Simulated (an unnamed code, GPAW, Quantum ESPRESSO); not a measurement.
# Monolayer H-WS2: surface electronic structure, part 7 of 7

Aim: the bands that angle-resolved photoemission would see on monolayer H-WS2, and the vacuum level. Spin–orbit coupling is left out of the bands unless a step names it.

From the literature, measured:
- Band energy, valence band maximum at K, binding energy below Fermi level: 1.59 eV (nanoARPES, EDC fit; CVD island on bilayer graphene/SiC, n-type; 300 K; Relative to Fermi level, so depends on substrate and doping; peak positions vary up to 70 meV on the same substrate). “Nanoscale mapping of quasiparticle band alignment”, 2019, pmc:6650412.
- Band energy, conduction band minimum at K against Fermi level: 0.78 eV (time-resolved ARPES; singly-oriented epitaxial single layer on Au(111), photoexcited; 300 K; Relative to Fermi level set by Au(111) substrate; transiently populated band after photoexcitation; 390 meV resolution.). “Larger than 80\,% Valley Polarization of Free Carriers in Singly-Oriented Single Layer WS2 on Au(111)”, 2019, arxiv:1907.10553.
- Band energy, valence band top at K above that at Gamma, twist angle 43 deg: 0.34 eV (nano-ARPES; CVD monolayer flake 2 transferred onto epitaxial graphene; 70 K; Strained flake on graphene; this energy difference is strain sensitive and was used to determine the strain from DFT). “Strain and Spin-Orbit Coupling Engineering in Twisted WS2/Graphene Heterobilayer”, 2021, pmc:8625993.

unnamed code, Quantum ESPRESSO 7.5 and GPAW 26.7.0; DFT, PBEsol, plane-wave PAW, default files, scalar-relativistic (the session's first sound run).

So far, gap on the k-mesh (eV): 1.99 in steps 3, 5 and 9.

## Step 10: GPAW with atomic orbitals

This step: DFT, PBEsol, PAW datasets of GPAW, numerical atomic orbitals (LCAO), scalar-relativistic (GPAW 26.7.0).

An atomic-orbital basis pays off in large cells; this run shows what it costs in accuracy.

File run.py:

```python
import json
import numpy as np
from ase import Atoms
from ase.parallel import paropen
from gpaw import GPAW, PW, FermiDirac, Mixer, MixerDif, setup_paths

setup_paths.insert(0, '.')
atoms = Atoms(['S', 'W', 'S'],
              cell=[[3.124153, 0.0, -0.0], [-1.562077, 2.705596, 0.0], [-0.0, -0.0, 18.130357]],
              scaled_positions=[[-0.0, -0.0, 0.586399], [0.666667, 0.333333, 0.499633], [-0.0, -0.0, 0.412931]],
              pbc=(True, True, True))
params = dict(mode='lcao',
              xc='PBEsol',
              kpts={'size': (12, 12, 1), 'gamma': True},
              occupations=FermiDirac(0.02),
              nbands=-8,
              maxiter=200,
              txt='gs.txt',
              basis='dzp',
              h=0.2,
              mixer=Mixer(0.05, 8, 80))
atoms.calc = calc = GPAW(**params)
atoms.get_potential_energy()
ef = calc.get_fermi_level()
nk, ns = len(calc.get_ibz_k_points()), calc.get_number_of_spins()
out = dict(free=atoms.get_potential_energy(force_consistent=True), ef=ef, nel=calc.get_number_of_electrons(), cell=atoms.cell[:], frac=atoms.get_scaled_positions(wrap=False),
           eig=[[calc.get_eigenvalues(k, s) for k in range(nk)] for s in range(ns)], forces=atoms.get_forces(apply_constraint=False))
out['v'] = calc.get_electrostatic_potential().mean(axis=(0, 1))
out['site_potential'] = calc.get_atomic_electrostatic_potentials()
dos = calc.dos(shift_fermi_level=False)
e = ef + np.arange(-30, 12, 0.05)
out['e'], out['dos'] = e - ef, dos.raw_dos(e, width=0.12)
kpts = [[0.333333, 0.333333, 0.0], [0.316667, 0.316667, 0.0], [0.3, 0.3, 0.0], [0.283333, 0.283333, 0.0], ..., [0.35, 0.3, 0.0]]  # list cut here
bands = calc.fixed_density(kpts=kpts, symmetry='off', txt='bands.txt')
out['band_e'] = [[bands.get_eigenvalues(k, s) for k in range(len(kpts))] for s in range(ns)]
bands.write('bands.gpw', mode='all')
with paropen('out.json', 'w') as f:
    json.dump(out, f, default=lambda a: a.tolist())
```

On the command line:

```sh
> gpaw-setup -f PBEsol S > setup.log
> gpaw-setup -f PBEsol W > setup.log
> OMP_NUM_THREADS=1 mpirun -n 8 gpaw python run.py > run.log
```

Numbers of over 12 decimals in the logs are rounded to 6 here.

Log:

```text
__  _  _
 | _ |_)|_||  |
 |__||  | ||/\| - 26.7.0

units:  Angstrom and eV
cores:  8
OpenMP: True

Versions:

Paths:

Git-hashes:

OMP_NUM_THREADS: 1

Environment variables:
  GPAW_CPUPY:          False
  GPAW_DEBUG:          False
  GPAW_MPI_BACKEND:    cgpaw
  GPAW_MPI_OPTIONS:    None
  GPAW_NO_C_EXTENSION: False
  GPAW_NO_GPU_MPI:     False
  GPAW_TRACE:          False
  GPAW_USE_GPUS:       False

Input parameters:
  mode=LCAO(),
  basis={'default': 'dzp'},
  h=0.2,
  kpts=MonkhorstPack(size=(12, 12, 1), gamma=True),
  maxiter=200,
  mixer=Pulay(name='pulay', nmaxold=8, beta=0.05, weight=80, sigma=0.015, g_ss=None),
  nbands=-8,
  occupations=Occupations(name='fermi-dirac', width=0.02, fixmagmom=False),
  xc=XC(name='PBEsol')

       S

            W

       S

Atoms  # Å, Bohr magnetons
|   | symbol |        x |        y |         z |    initial magnetic moments |
|---|--------|----------|----------|-----------|-----------------------------|
| 0 |      S | 0.000000 | 0.000000 | 10.631623 | ( 0.0000,  0.0000,  0.0000) |
| 1 |      W | 1.562078 | 0.901864 |  9.058525 | ( 0.0000,  0.0000,  0.0000) |
| 2 |      S | 0.000000 | 0.000000 |  7.486586 | ( 0.0000,  0.0000,  0.0000) |

Unit cell  # Å
| periodic |         x |         y |         z |   lengths |     angles |
|----------|-----------|-----------|-----------|-----------|------------|
|      yes |  3.124153 |  0.000000 | -0.000000 |  3.124153 |  90.000000 |
|      yes | -1.562077 |  2.705596 |  0.000000 |  3.124153 |  90.000000 |
|      yes | -0.000000 | -0.000000 | 18.130357 | 18.130357 | 120.000007 |

Number of symmetries: 1
Symmetry operations  # r_c * U_cc + t_c -> r_c
|   | kind |            matrix            |
|---|------|------------------------------|
| 0 |  E   |  1, 0, 0,  0, 1, 0,  0, 0, 1 |

BZ-sampling:
  Number of BZ points: 144
  Number of IBZ points: 74

  Monkhorst-Pack size: [12, 12, 1]
  Monkhorst-Pack shift: [0.041667, 0.041667, 0.0]

K-points  # in reciprocal-cell coordinates
|     |                                coordinates |     weight |
|-----|--------------------------------------------|------------|
|   0 | ( -0.00000000,  -0.00000000,   0.00000000) | 0.00694444 |
|   1 | ( -0.00000000,   0.08333333,   0.00000000) | 0.01388889 |
|   2 | ( -0.00000000,   0.16666667,   0.00000000) | 0.01388889 |
|   3 | ( -0.00000000,   0.25000000,   0.00000000) | 0.01388889 |
|   4 | ( -0.00000000,   0.33333333,   0.00000000) | 0.01388889 |
|   5 | ( -0.00000000,   0.41666667,   0.00000000) | 0.01388889 |
[...]
| ... |                                            |            |
[...]
basis functions: 55
Spin-components: 1 (collinear spins)
Bands:           21
Projectors:      16
Spin-degeneracy: 2
Datatype:        <class 'complex'>

  Storage: CPU
  Wave functions: 1_367_520 bytes (170_940 per core)

Parallelization:
  kpt:    8
  domain: 1
  band:   1

Density:
  Valence electrons: 26.0
  Components: 1
  Grid points: [12 12 92]
  Charge: 0.0  # |e|

Potential:
  Grid points: [12 12 92]

species:
  S:
    name:    Sulfur
    Z:       16.0
    valence: 6
    core:    10
    charge:  0.0  # [|e|]
    compensation charges:
      type: gauss
      rc: 0.24  # [Å]
      lmax: 2
    cutoffs:
      filter: 1.77  # [Å]
      core: 1.66  # [Å]
    projectors
    | kind |    occ | energy [eV] | rcut [Å] |
    |------|--------|-------------|----------|
    |   3s |  2.000 |     -17.192 |    0.974 |
    |   3p |  4.000 |      -6.978 |    0.979 |
    |    s |        |      10.020 |    0.974 |
    |    p |        |      20.234 |    0.979 |
    |    d |        |       0.000 |    0.900 |

    LCAO basis set for S:
      Name: dzp
      File: S.dzp.basis.gz
      Number of radial functions: 5
      Number of spherical harmonics: 13
        l=0, rc=5.5156 Bohr: 3s-sz confined orbital
[...]
W:
    name:    Tungsten
    Z:       74.0
    valence: 14
    core:    60
    charge:  0.0  # [|e|]
    compensation charges:
      type: gauss
      rc: 0.40  # [Å]
      lmax: 2
    cutoffs:
      filter: 2.36  # [Å]
      core: 3.02  # [Å]
    projectors
    | kind |    occ | energy [eV] | rcut [Å] |
    |------|--------|-------------|----------|
    |   5s |  2.000 |     -78.864 |    1.344 |
    |   6s |  2.000 |      -5.730 |    1.344 |
    |   5p |  6.000 |     -43.252 |    1.355 |
    |   6p |  0.000 |      -1.338 |    1.355 |
    |   5d |  4.000 |      -4.526 |    1.228 |
    |    d |        |      22.686 |    1.228 |

    LCAO basis set for W:
      Name: dzp
      File: W.dzp.basis.gz
      Number of radial functions: 11
      Number of spherical harmonics: 29
        l=0, rc=3.3438 Bohr: 5s-sz confined orbital
        l=0, rc=8.9844 Bohr: 6s-sz confined orbital
        l=1, rc=4.0156 Bohr: 5p-sz confined orbital
        l=1, rc=12.9219 Bohr: 6p-sz confined orbital
        l=2, rc=7.1562 Bohr: 5d-sz confined orbital
        l=0, rc=2.1562 Bohr: 5s-dz split-valence wave
        l=0, rc=5.3906 Bohr: 6s-dz split-valence wave
        l=1, rc=2.5625 Bohr: 5p-dz split-valence wave
        l=1, rc=7.9844 Bohr: 6p-dz split-valence wave
        l=2, rc=4.1719 Bohr: 5d-dz split-valence wave
        l=1, rc=8.9844 Bohr: p-type Gaussian polarization
      Number of RI-basis functions 0

Reference energy: -460323.169833  # eV

eigensolver:
  <gpaw.new.lcao.eigensolver.LCAOEigensolver object at 0x4efa38e453a0>
density mixing:
  Pulay-Mixer
  Linear mixing parameters: 0.05
  Old densities: 8
  Fourier metric: weight=80, sigma=0.015

occupation numbers:
  Fermi-Dirac:
    width: 0.0200  # eV

FastPoissonSolver using
    Stencil: 8*3+1=25 point O(h^6) finite-difference Laplacian
    FFT axes: [np.int64(0), np.int64(1), np.int64(2)]
    FST axes: []

xc functional:
  name: PBEsol with 2 nearest neighbor stencil
interpolation: tri-quintic # 5. degree polynomial

convergence criteria:
- Maximum [total energy] change in last 3 cyles: 0.0005 eV / valence electron
- Maximum integral of absolute [dens]ity change: 0.0001 electrons / valence electron
- Maximum integral of absolute [eigenst]ate change: 4e-08 eV^2 / valence electron
maximum number of iterations: 200

SCF iterations
|iter     |      energy | eigst |  dens |
|---------|-------------|-------|-------|
|iter:   1|  -22.774193 |      c|       |
|iter:   2|  -22.748991 |      c| -1.28 |
|iter:   3|  -22.629848 |      c| -1.31 |
|iter:   4|  -22.625203 |      c| -1.72 |
|iter:   5|  -22.758587 |      c| -1.99 |
|iter:   6|  -22.635982 |      c| -1.56 |
|iter:   7|  -22.629505 |      c| -2.08 |
|iter:   8|  -22.623622c|      c| -2.23 |
|iter:   9|  -22.623090c|      c| -2.75 |
|iter:  10|  -22.623032c|      c| -3.22 |
|iter:  11|  -22.623022c|      c| -3.65 |
|iter:  12|  -22.623023c|      c| -4.44c|

Converged in 12 steps
Energy contributions relative to reference atoms: (reference = -460323.169833)

Energy contributions:
  Kinetic:          31.300592
  Coulomb:         -31.332438
  Zero:              0.371833
  External:          0.000000
  Xc:              -22.963009
  Entropy:           0.000000
  Spinorbit:         0.000000
  ----------------------------
  Free energy:     -22.623023
  Extrapolated:    -22.623023

dipole moment: (-6.659597, -19.302708, 0.000038)  # |e|*Ang

Fermi level: 0.306
Eigenvalues  # (at kpt = [-0.000, -0.000, 0.000])
| band index |      eig [eV] | occ [0-2] |
|------------|---------------|-----------|
|          0 |       -74.590 |     2.000 |
|        ... |               |           |
|          5 |       -14.239 |     2.000 |
|          6 |        -7.544 |     2.000 |
|          7 |        -3.813 |     2.000 |
|          8 |        -3.813 |     2.000 |
|          9 |        -3.142 |     2.000 |
[...]
|         18 |         6.611 |     0.000 |
|         19 |         8.330 |     0.000 |
|         20 |        10.347 |     0.000 |

Gap: 2.034 eV
Transition (v -> c):
  (s=0, k=52, n=12, [0.33, 0.33, 0.00]) -> (s=0, k=46, n=13, [0.33, -0.17, 0.00])
Direct/indirect transitions are different
Direct gap: 2.094 eV
Transition at: (s=0, k=52, n=12, [0.33, 0.33, 0.00])

Forces  # eV/Ang
|        x |        y |        z |
|----------|----------|----------|
| -0.00087 |  0.00050 |  0.40268 |  # S    0
|  0.00185 | -0.00107 |  0.01367 |  # W    1
| -0.00087 |  0.00050 | -0.45449 |  # S    2

```

This step gave:

```
free energy                                                         : -22.62 eV
Fermi energy                                                        : 0.3064 eV
gap on the k-mesh                                                   : 2.034 eV
ionisation potential, upper face                                    : 5.727 eV
upper vacuum level less the lowest empty level (Kohn–Sham affinity) : 3.693 eV
ionisation potential, lower face                                    : 5.727 eV
```

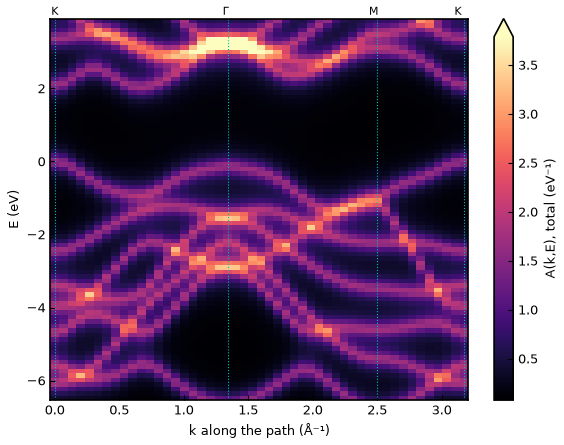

A(k,E), total over k along the path and E. Zero: valence-band maximum.

Peaks of A(k,E) at the labelled points: for each region the eleven nearest the zero at most, each over 6 % of that point's highest, and the highest may be left out; weight and spread sum the levels within three half widths or 0.3 eV, so near peaks share levels. Peaks of the spectral function, the first 40 of 61 rows:

| point | weight on | E (eV) | A (1/eV) | weight near the peak | rms spread of levels (eV) |
| --- | --- | --- | --- | --- | --- |
| K | total | -6.05 | 1.891 | 2 | 0.244 |
| K | total | -5.57 | 1.948 | 2 | 0.244 |
| K | total | -4.69 | 1.871 | 1 | 0 |
| K | total | -3.97 | 1.952 | 2 | 0.285 |
| K | total | -3.41 | 1.905 | 2 | 0.285 |
| K | total | -2.45 | 1.728 | 1 | 0 |
| K | total | 0.01 | 1.643 | 1 | 0 |
| K | total | 2.09 | 1.672 | 1 | 0 |
| K | total | 3.37 | 1.736 | 1 | 0 |
| K | top | -6.05 | 0.508 | 0.58 | 0.243 |
| K | top | -5.57 | 0.607 | 0.58 | 0.243 |
| K | top | -4.69 | 0.549 | 0.291 | 0 |
| K | top | -3.95 | 0.585 | 0.696 | 0.281 |
| K | top | -3.39 | 0.739 | 0.696 | 0.281 |
| K | top | -2.47 | 0.56 | 0.324 | 0 |
| K | top | 0.01 | 0.236 | 0.14 | 0 |
| K | top | 2.11 | 0.111 | 0.057 | 0 |
| K | top | 3.37 | 0.514 | 0.31 | 0 |
| K | middle | -6.05 | 0.415 | 0.351 | 0.23 |
| K | middle | -5.59 | 0.273 | 0.351 | 0.23 |
| K | middle | -4.69 | 0.439 | 0.236 | 0 |
| K | middle | -3.97 | 0.607 | 0.386 | 0.167 |
| K | middle | -2.45 | 0.362 | 0.21 | 0 |
| K | middle | 0.01 | 1.058 | 0.653 | 0 |
| K | middle | 2.09 | 1.158 | 0.708 | 0 |
| K | middle | 3.37 | 0.566 | 0.305 | 0 |
| Γ | total | -2.89 | 3.4 | 2 | 0 |
| Γ | total | -2.21 | 2.121 | 1 | 0 |
| Γ | total | -1.53 | 3.42 | 2 | 0 |
| Γ | total | -0.13 | 1.712 | 1 | 0 |
| Γ | total | 3.25 | 6.291 | 4 | 0.023 |
| Γ | top | -2.89 | 0.497 | 0.272 | 0 |
| Γ | top | -2.21 | 0.625 | 0.33 | 0 |
| Γ | top | -1.53 | 0.794 | 0.46 | 0 |
| Γ | top | -0.13 | 0.421 | 0.246 | 0 |
| Γ | top | 3.23 | 2.056 | 1.308 | 0.023 |
| Γ | middle | -2.89 | 1.842 | 1.13 | 0 |
| Γ | middle | -2.25 | 0.434 | 0.128 | 0 |
| Γ | middle | -1.53 | 1.018 | 0.598 | 0 |
| Γ | middle | -0.13 | 0.471 | 0.272 | 0 |

From the valence-band maximum. The planar mean, electrostatic potential by z:

| z (Å) | planar mean, electrostatic potential (eV) |
| --- | --- |
| 0 | 5.73 |
| 2 | 5.73 |
| 4 | 5.73 |
| 6 | 5.32 |
| 8 | -7.91 |
| 10 | -6.77 |
| 12 | 5.10 |
| 14 | 5.73 |
| 16 | 5.73 |
| 18 | 5.73 |

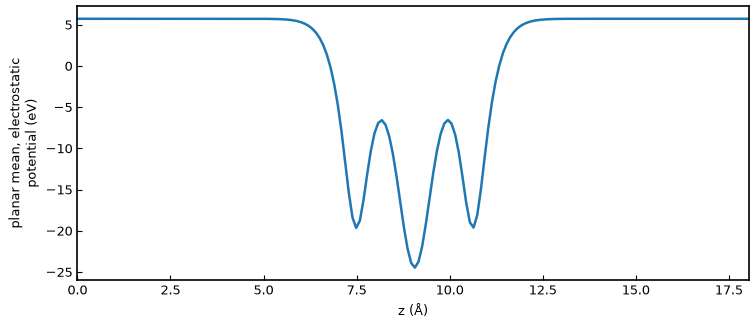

Planar mean, electrostatic potential against z.

The DOS has structure finer than the step of the table below, so its rows give means over 1 eV, whole bins alone (the curve runs from -16.3 to 7.93 eV). Peaks (eV: height): -12.5: 4.34, -5.9: 3.26, -4.5: 4.99, -3.6: 4.41, -2.0: 4.32, 3.0: 4.85, 3.5: 5.09.

Table of DOS by E, zero at the valence-band maximum; means over each step:

| E (eV) | DOS (states/eV/cell) |
| --- | --- |
| -15 | 0.238 |
| -14 | 0.538 |
| -13 | 2.47 |
| -12 | 0.755 |
| -11 | 0 |
| -10 | 0 |
| -9 | 0 |
| -8 | 0 |
| -7 | 0.276 |
| -6 | 2.12 |
| -5 | 1.68 |
| -4 | 2.58 |
| -3 | 1.93 |
| -2 | 2.75 |
| -1 | 2.16 |
| 0 | 0.517 |
| 1 | 0 |
| 2 | 0.946 |
| 3 | 3.45 |
| 4 | 2.02 |
| 5 | 1.37 |
| 6 | 0.605 |
| 7 | 0.942 |

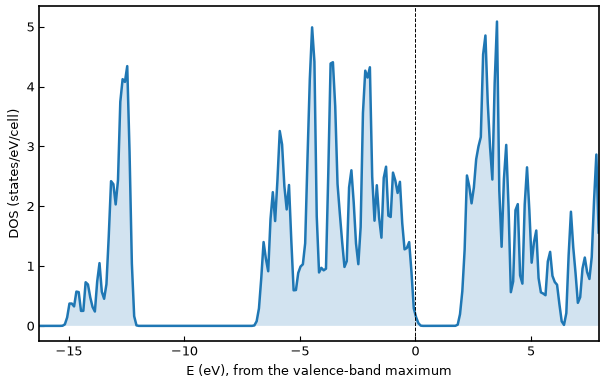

DOS, plotted against E.

Levels are drawn here with a half width of 0.2 eV, so heights of A(k,E) don't compare between steps with other widths.

## Step 11: The programs side by side

Same cell, functional and SCF mesh; potentials, basis and cutoffs are each program's own. Levels count from each run's own zero. The LCAO run uses a double-zeta polarised basis, which isn't converged: its levels can miss those of plane waves by tenths of an eV or more, filled ones included.

| quantity | unnamed code | QE | GPAW | GPAW LCAO |
| --- | --- | --- | --- | --- |
| ionisation potential, upper face (eV) | 5.71 | 5.71 | 5.72 | 5.73 |
| level at K (eV) | -2.46 | -2.46 | -2.45 | -2.46 |
| level at K (eV) | 0.00 | 0.00 | 0.00 | 0.00 |
| level at K (eV) | 2.03 | 2.03 | 2.03 | 2.09 |
| level at K (eV) | 3.25 | 3.25 | 3.26 | 3.37 |
| level at Γ (eV) | -2.82 | -2.83 | -2.82 | -2.89 |
| level at Γ (eV) | -2.26 | -2.27 | -2.26 | -2.22 |
| level at Γ (eV) | -1.52 | -1.52 | -1.51 | -1.53 |
| level at Γ (eV) | -0.21 | -0.21 | -0.21 | -0.13 |
| level at M (eV) | -2.23 | -2.24 | -2.23 | -2.23 |
| level at M (eV) | -1.13 | -1.13 | -1.13 | -1.15 |
| level at M (eV) | -0.98 | -0.98 | -0.98 | -0.99 |
| level at M (eV) | 3.10 | 3.10 | 3.10 | 3.08 |

## Step 12: Outcome

```
ionisation potential          : 5.71 eV
electron affinity (Kohn–Sham) : 3.72 eV
```

In words: The valence top of monolayer H-WS2 lies 5.71 eV below the vacuum and the lowest empty level 3.72 eV. The gap on the path is indirect, from K to a point between K and Γ. The scalar-relativistic gap is 0.87 eV wider than in the crystal as given, the usual direction, since the bands that disperse along the stacking narrow in few sheets; relaxation of the sheet may add to it. At 21.2 eV the valence spectrum has its highest listed peaks within 10.8 eV at 0.8 eV (W 5d), 2.1 eV (W 5d), 3.5 eV (W 5d), 4.4 eV (W 5d) and 5.7 eV (W 5d). At 1486.7 eV the valence spectrum has its highest listed peaks within 13 eV at 0.8 eV (W 5d), 2.1 eV (W 5d), 3.5 eV (W 5d), 4.4 eV (W 5d) and 12.6 eV (S 3s). The shell named is the one with most of the intensity, cross sections included, not always the one with most states there. The plane-wave programs agree on the ionisation potential, upper face to 0.01 eV. Over the 12 levels in this table, those of QE differ from the unnamed code's by 0.004 eV on average and 0.009 eV at most, matching each to the nearest level within 0.3 eV. Over the 12 levels in this table, those of GPAW differ from the unnamed code's by 0.004 eV on average and 0.012 eV at most, matching each to the nearest level within 0.3 eV. Over the 12 levels in this table, those of GPAW LCAO differ from the unnamed code's by 0.038 eV on average and 0.116 eV at most, matching each to the nearest level within 0.3 eV. No difference from the measured values is worked out, since they weren't matched one to one with these outputs. Spin–orbit coupling is left out, which matters for the heavy atoms here. The affinity uses the Kohn–Sham gap, which is too small, so the true affinity is lower and the true ionisation potential usually higher.

[Logs are printed without paths, hosts, clocks, repeated set-up lines and the standing remarks that a program may print on its own settings, such as how far it seeks lower states.]

[Hosts, paths, dates, database ids (printed as entryN), source tags and the programs' standing remarks are cut or masked in the printed files.]

[Maps of the electrostatic potential energy from the unnamed code leave out the sawtooth potential of an applied field or a dipole correction, so their vacuum need not be flat; work functions include it.]
